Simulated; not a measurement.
# Lu_Sn in SnO2 (P4_2/mnm), charge +1, part 2 of 2

One charge state (+1) of a substitutional impurity in SnO2 (P4_2/mnm), run in a cell of 72 host atoms with 1 Sn taken out and 1 Lu put in.

Plane-wave PAW DFT, r2SCAN; relaxation and single points of a defect supercell at fixed charge in a uniform background.

So far: The structure; Geometry, r2SCAN.

**3. Levels and charges at this geometry**

Level of this step: plane-wave PAW DFT, r2SCAN; single point of a charged defect supercell on the structure relaxed with r2SCAN; PAW set soft_1.

The relaxed structure is kept and the sampling changed to a 2×2×2 shifted mesh. This run also reports how far each state near the gap is spread, and the spin density at the nuclei.

The sampling is now a 2×2×2 shifted mesh.

File qp1_M2.point/input.yaml:

```yaml
crystal:
  checkpoint: "../qp1_M2.relax.run"
  host: checkpoint
total_charge: 1
basis:
  ecutwfc: 500
  xc_grid: 2
hamiltonian:
  xc: r2scan
  pseudopotentials: { kind: paw, paw: { folder: soft_1 } }
kpoints:
  mp_grid: { grid: [2, 2, 2], shift: [0.5, 0.5, 0.5] }
magnetization:
  spin_polarized: true
  initial_magnetization: 2
  spin_locking: { lock_magnetization: hard }
scf:
  occupations: { method: fermi_dirac, width: 0.01 }
  max_iter: 100
output:
  forces: true
  eigenvalues: true
  charged_corrections:
    epsilon: [4.6, 4.6, 4.91]
    static_epsilon: [13.48, 13.48, 10.42]
    defect_position: [0.5, 0.5, 0.666667]
  eigenstates: { localisation: true }
  populations: true
  efg: {}
  band_densities: [{ bands: [v1, v1] }, { bands: [c1, c1] }]
  write_density: true
  write_potential: true
  volumetric_format: npy
checkpoint:
  read: "../qp1_M2.relax.run"
  write: "../qp1_M2.point.run"
  compress: false
  write_wavefunctions: false
  write_every: 100000
```

Run with:

```
dft run input.yaml --threads 4 --pin off --max-ram 15073MiB --backend cpu --events-out ev --progress --plain --runs-dir out
```

Numbers of over 12 decimals in the logs are rounded to 6 here.

What it wrote:

```text
[...]
crystal.checkpoint: the structure is that of <dir>, a `relax` run, at its step 6: its result, under r2scan at a charge of 1 e; 72 atoms read, 0 with a starting moment; crystal.structure_sha256 for this input is
Lu: projections on atomic orbitals take those of the free atom [Kr 4d10] 4f14 5s2 5p6 5d1 6s2, of charge +0.00 (hamiltonian.pseudopotentials.projection_atoms); the dataset's partial waves leave at most 4.6e-5 of an orbital's norm unspanned inside its sphere
Sn, Lu: output.efg is read without spin–orbit coupling, which moves field gradients at and beside such atoms by some per cent and up to a factor of two; PAW files take it under magnetization.noncollinear and magnetization.spin_orbit
[...]
Crystal: 72 atoms, lattice volume = 869.415 Å³
Basis set: ecut = 500 eV, 22119 PW (Γ), exchange–correlation on 144×144×144 points (8 copies of the dense FFT grid, shifted against one another)
Bands: 390, of which v1, the nominal top of the filled ones, is band 317 counted from 1 (316 counted from 0)
Symmetry: 1 space group operations
[...]
k-points: 4 of 8 (time reversal used)
[...]
Stability of the state it starts from, as read at its close in the collinear treatment: not read, because the mixer in use, unlike msr1, does not test its closes by its own steps (another_mixer); its run was given moments
Starting moments: Σ|m| = 2 μB on 72 of 72 sites; this step starts from the density that it was given
[...]
SCF iter  16: F=-180947.541370 eV  HF=-180947.541370 eV  |F-HF|=3.61e-9  |Δ(HF+E_count)|=   1.57e-9  Δρ=6.96e-7 (↑2.61e-7 ↓6.96e-7)  dr2=6.05e-9  dr2_τ=8.10e-11  dr2_m=6.61e-10  M=2.000 μB ∫|m|=2.318 μB  ethr=3.65e-12  ⟨swp⟩=7.8  Hψ=18732  notcnv=0
SCF 1 converged in 16 iterations: F = -180947.541370 eV  dr2 = 6.05e-9
[...]
this state was not tested for a lower state beside it, because the mixer in use, unlike msr1, does not test its closes by its own steps (another_mixer; see scf.mixing.algorithm and scf.lower_state_search)
SCF converged after 16 iterations
Magnetization: 2.0000 μB (318.0000 up, 316.0000 down)
Absolute magnetization: 2.3255 μB (∫|ρ↑−ρ↓|, with the PAW one-centre terms)
[...]
Per-site moments (μB) at R_I (Å): [(-0.000344195, 0.848060), (-0.000665052, 0.846530), (0.024254, 0.848229), [... 69 left out ...]
Free energy (F): -180947.541370 eV
[...]
Internal energy: -180947.534289 eV  (E = F + TS)
E sigma→0 (E₀):  -180947.537829 eV
Entropy (-TS):   -0.007081 eV (-0.098 meV/atom)
Fermi energy:    8.713322 (↑ 10.376737, ↓ 8.665751) eV
[...]
--- Forces (eV/Å), atoms counted from 1 ---
  atom   1  Sn    -0.02862627    -0.02139921    -0.01962463
  atom   2  Sn     0.00143094     0.00072165    -0.00180082
  [... 15 atoms left out ...]
  atom  18  O     -0.00781547    -0.01098923     0.00518559
  [... 9 atoms left out ...]
  atom  28  O      0.02198354    -0.02092113    -0.03582194
  [... 5 atoms left out ...]
  atom  34  O      0.02043504    -0.02012530     0.03512936
  [... 1 atom left out ...]
  atom  36  O      0.00151439    -0.00453968    -0.00127935
  [... 8 atoms left out ...]
  atom  45  O     -0.02003774     0.01738705    -0.03487038
  [... 5 atoms left out ...]
  atom  51  O     -0.01894263     0.01931915     0.03342530
  [... 4 atoms left out ...]
  atom  56  Sn    -0.01136914    -0.01917103    -0.02488883
  [... 5 atoms left out ...]
  atom  62  Sn     0.01709591     0.02500372     0.02556036
  [... 5 atoms left out ...]
  atom  68  Lu     0.00000719     0.00046631     0.00197739
  [... 2 atoms left out ...]
  atom  71  O      0.01151373     0.00942630    -0.00634685
  [... 1 atom left out ...]
  max |Σ_I F_I| component: 1.76e-3 eV/Å
--- PAW observables at the nuclei: V_zz in 10²¹ V/m², potentials from the cell's mean, atoms counted from 1 ---
  [... 34 lines on atoms farther from the defect left out ...]
  atom  18  O  V_zz =    -7.607356   η = 0.5110   by run symmetry: allowed
            electrostatic potential = -627.187024 V   contact ρ = 2155.844997 e/Å³   contact ρ_s (e/Å³): all electrons +0.145607, valence +0.325635
  [... 18 lines on atoms farther from the defect left out ...]
  atom  28  O  V_zz =    +6.637248   η = 0.2069   by run symmetry: allowed
[...]
atom  34  O  V_zz =    +6.709092   η = 0.1688   by run symmetry: allowed
[...]
atom  36  O  V_zz =    -8.990303   η = 0.1296   by run symmetry: allowed
[...]
atom  45  O  V_zz =    +6.715681   η = 0.1634   by run symmetry: allowed
[...]
atom  51  O  V_zz =    +6.633316   η = 0.2056   by run symmetry: allowed
[...]
atom  56  Sn V_zz =    -3.665067   η = 0.0510   by run symmetry: allowed
[...]
atom  62  Sn V_zz =    -3.667107   η = 0.0522   by run symmetry: allowed
[...]
atom  68  Lu V_zz =   +13.902683   η = 0.9783   by run symmetry: allowed
[...]
atom  71  O  V_zz =    -7.597347   η = 0.5108   by run symmetry: allowed
[...]
F Makov-Payne    = n/a  (the rows are of the electrons' constant alone; dft place-levels tells what screens the charge)
[...]
--- Band table (eV; the first three rows and the last of 8) ---
[...]
[... further k-points left out ...]
--- Löwdin populations: 72 sites ---
  site symbol       q [e]    m [muB]
     0     Sn     12.1307    -0.0047
     1     Sn     12.1275    -0.0039
  [... 15 atoms left out ...]
    17      O      6.7700     0.1137
  [... 9 atoms left out ...]
    27      O      6.7655     0.1490
  [... 5 atoms left out ...]
    33      O      6.7675     0.1442
  [... 1 atom left out ...]
    35      O      6.8413     0.0384
  [... 8 atoms left out ...]
    44      O      6.7677     0.1435
  [... 5 atoms left out ...]
    50      O      6.7656     0.1489
  [... 4 atoms left out ...]
    55     Sn     12.1127    -0.0097
  [... 5 atoms left out ...]
    61     Sn     12.1127    -0.0097
  [... 5 atoms left out ...]
    67     Lu     23.8487     0.0626
  [... 2 atoms left out ...]
    70      O      6.7699     0.1140
  [... 1 atom left out ...]
  spilling = 0.004797 (of n_electrons = 634.000000)
--- Band densities, each state counted as filled ---
  window                                       electrons  max residual (eV)  cut levels
  bands: [v1, v1]                    1.000000 + 1.000000             2.9e-8           0
  bands: [c1, c1]                    1.000000 + 1.000000             1.4e-4           0
```

Elapsed: 10 min, on 4 threads of Arm Neoverse V2, shared host; peak memory 8.2 GiB.

Under r2SCAN at a 2×2×2 shifted mesh the largest force component on this structure is 0.07 eV/Å.

From eigenstates.tsv, first k-point; energies on the run's zero. The participation number counts the atoms that a state is spread over, of 72; bands count from 0.

| spin | band | energy (eV) | occupation | participation | largest share on | share |
| --- | --- | --- | --- | --- | --- | --- |
| down | 310 | 8.453 | 1.00 | 40.3 | O21 | 0.04 |
| down | 311 | 8.455 | 1.00 | 38.0 | O29 | 0.04 |
| down | 312 | 8.522 | 1.00 | 35.8 | O45 | 0.05 |
| down | 313 | 8.525 | 1.00 | 32.7 | O23 | 0.05 |
| down | 314 | 8.607 | 1.00 | 18.5 | O18 | 0.13 |
| down | 315 | 8.650 | 0.83 | 20.1 | O34 | 0.10 |
| down | 316 | 8.693 | 0.06 | 17.8 | Lu68 | 0.12 |
| down | 317 | 8.914 | 0.00 | 45.1 | O28 | 0.04 |
| down | 318 | 12.043 | 0.00 | 68.4 | Sn1 | 0.02 |
| down | 319 | 13.475 | 0.00 | 46.7 | Sn32 | 0.04 |
| down | 320 | 13.619 | 0.00 | 49.1 | Sn14 | 0.04 |
| up | 312 | 8.337 | 1.00 | 34.0 | Lu68 | 0.05 |
| up | 313 | 8.377 | 1.00 | 35.3 | O65 | 0.05 |
| up | 314 | 8.412 | 1.00 | 35.2 | O11 | 0.05 |
| up | 315 | 8.421 | 1.00 | 36.5 | O47 | 0.05 |
| up | 316 | 8.488 | 1.00 | 27.7 | Lu68 | 0.09 |
| up | 317 | 8.746 | 1.00 | 47.7 | O10 | 0.03 |
| up | 318 | 12.006 | 0.00 | 68.2 | Sn1 | 0.02 |
| up | 319 | 13.443 | 0.00 | 46.7 | Sn32 | 0.04 |
| up | 320 | 13.583 | 0.00 | 48.9 | Sn56 | 0.04 |
| up | 321 | 13.733 | 0.00 | 60.5 | Sn7 | 0.04 |
| up | 322 | 14.165 | 0.00 | 58.0 | Sn61 | 0.03 |

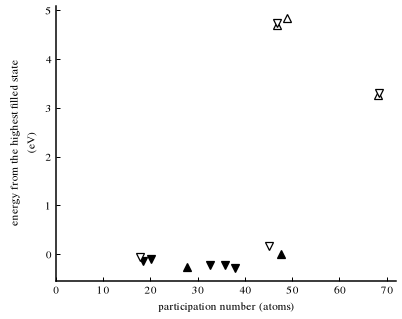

States next to the filling edge at the first k-point: energy against spread. Filled marks are occupied, open marks empty; triangles up and down are the spins.

Löwdin populations of the atoms near the centre, and their excess over far atoms of the same element, which can also hold differences between inequivalent host sites (the log counts sites from 0):

```
atom  distance from the centre (Å)  electrons  excess
Lu68                          0.01     23.849       -
 O71                          2.13      6.770  -0.078
 O18                          2.14      6.770  -0.078
 O34                          2.16      6.767  -0.081
 O51                          2.16      6.766  -0.082
 O28                          2.17      6.766  -0.083
 O45                          2.17      6.768  -0.080
Sn56                          3.21     12.113  -0.016
```

The largest moments in the atoms' spheres: O28 0.13, O51 0.13, O34 0.12, O45 0.12, Lu68 0.10, O71 0.10 μB.

Isotropic hyperfine couplings from the contact spin densities (Fermi contact term with core polarisation, no dipolar part), the largest:

| atom | isotope | distance from the centre (Å) | contact spin density (e/Å³) | A (MHz) |
| --- | --- | --- | --- | --- |
| Sn56 | 119Sn | 3.21 | -0.530 | 65.8 |
| Sn62 | 119Sn | 3.23 | -0.529 | 65.7 |
| Sn61 | 119Sn | 3.75 | -0.497 | 61.7 |
| Sn13 | 119Sn | 3.76 | -0.496 | 61.5 |
| Sn67 | 119Sn | 3.75 | -0.493 | 61.3 |
| Sn7 | 119Sn | 3.76 | -0.492 | 61.1 |
| Sn49 | 119Sn | 3.74 | -0.420 | 52.2 |
| Sn25 | 119Sn | 3.75 | -0.420 | 52.2 |
| Sn31 | 119Sn | 3.74 | -0.414 | 51.4 |
| Sn43 | 119Sn | 3.75 | -0.413 | 51.3 |

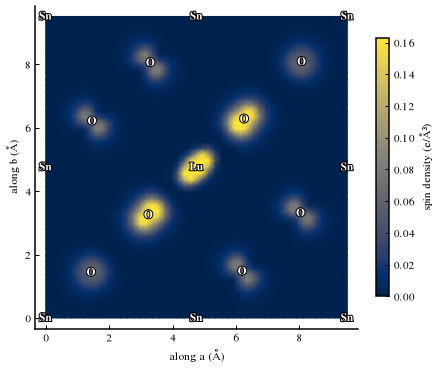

Spin density in the ab plane at fractional z = 0.667, through the centre, with atoms of Sn and O and Lu within 0.45 Å of it.

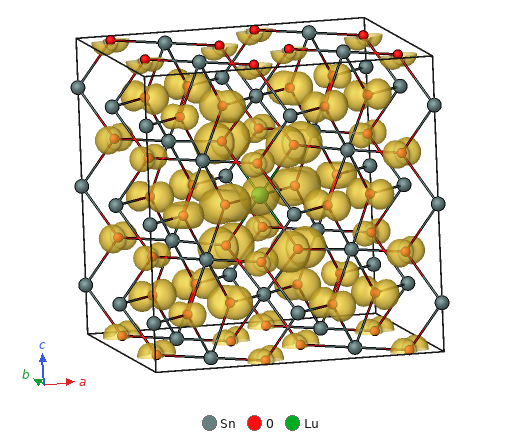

Surface of spin density = 0.011 e/Å³, which holds about 70 % of the integral of its size.

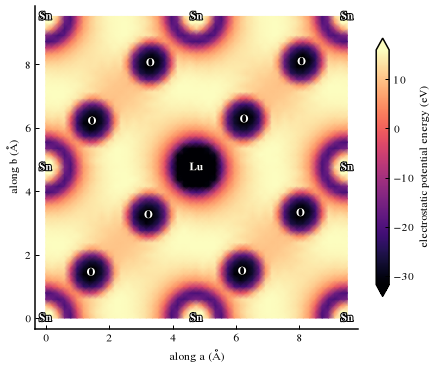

Electrostatic potential energy in the ab plane at fractional z = 0.667, through the centre, with atoms of Sn and O and Lu within 0.45 Å of it. With pseudopotentials it is smooth inside the atoms' cores, unlike the true potential.

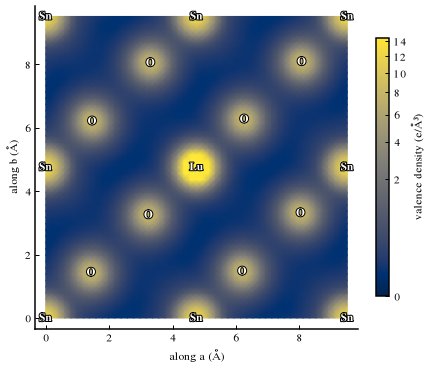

Valence density in the ab plane at fractional z = 0.667, through the centre, with atoms of Sn and O and Lu within 0.45 Å of it. It is the smooth field of the valence electrons, not physical close to the nuclei. The colour scale is stretched toward low values.

From the caveats of place-levels on the r2SCAN run of this state at a 2×2×2 shifted mesh, each cut to its opening words:

- charge +1 (2 μB): it parts from the run at its places by a charge that spreads by about 2.7 Å along one vector (1.7 Å or more is wide), by its potential at epsilon [4.6, 4.6, [...]
- charge +1 (2 μB): its moments are held at its close (magnetization.spin_locking), by a field of 0.040 eV a Bohr magneton, and its energy and levels are of the state that this [...]
- charge +1 (2 μB): flagged: stability check not made

**4. What came out**

```
charge                                                                 : +1
total moment                                                           : 2.00 μB, locked in the input
energy over the lowest state of this charge, uncorrected               : 0.09 eV
energy gained in the first finished relaxation of this state as set up : 1.96 eV, from the randomly displaced start
largest displacement from the ideal sites                              : 0.11 Å
neighbours of Lu68                                                     : O 2.14, O 2.14, O 2.17, O 2.17, O 2.17, O 2.17 Å
move of Lu68 off its site                                              : 0.00 Å
states at the filling edge                                             : filled in part
largest moment in an atom's sphere                                     : 0.13 μB on O28; 3 others come within a tenth of that
```

**Reading.** At charge +1 the cell relaxes by 1.96 eV from its start (a figure that depends in part on that start) in its first finished relaxation; after the last one (r2SCAN) atoms stand up to 0.11 Å from the ideal sites. place-levels (r2SCAN) holds charge +1 at 0 μB (lowest) and 2 μB (0.13 eV over the lowest), and puts (+1/0) at 0.00 eV (with band filling) above the valence top, with a gap of 1.80 eV. Another run of this charge, with another spin or start, lies 0.09 eV lower under r2SCAN at a 2×2×2 shifted mesh, a margin that sampling or further relaxation can turn. The energy fell by 1.964 eV from the randomly displaced start; against the sites as typed, O28 ends farthest off, by 0.11 Å, once the mean shift is taken out. Under r2SCAN at a 2×2×2 shifted mesh, some levels at the filling edge are filled in part, under a smearing of 0.01 eV. Under r2SCAN the spin or a carrier reads as spread out; as far as it is, those hyperfine couplings shrink as the cell grows and aren't those of a centre alone. Limits: r2SCAN makes the gap too small and tends to spread out bound carriers; spin–orbit coupling, which can matter with heavy atoms, is left out.

[Logs are printed without paths, hosts, clocks, repeated set-up lines and the standing remarks that a program may print on its own settings, such as how far it seeks lower states.]

[Hosts, paths, dates, database ids (printed as entryN), source tags and the programs' standing remarks are cut or masked in the printed files.]

[A defect's name tells the site on which it was built; relaxed atoms can leave that site.]

[For some hosts the program warned that the k-mesh of the response run may be too coarse for force constants and the static dielectric constant; such warnings are not shown here.]
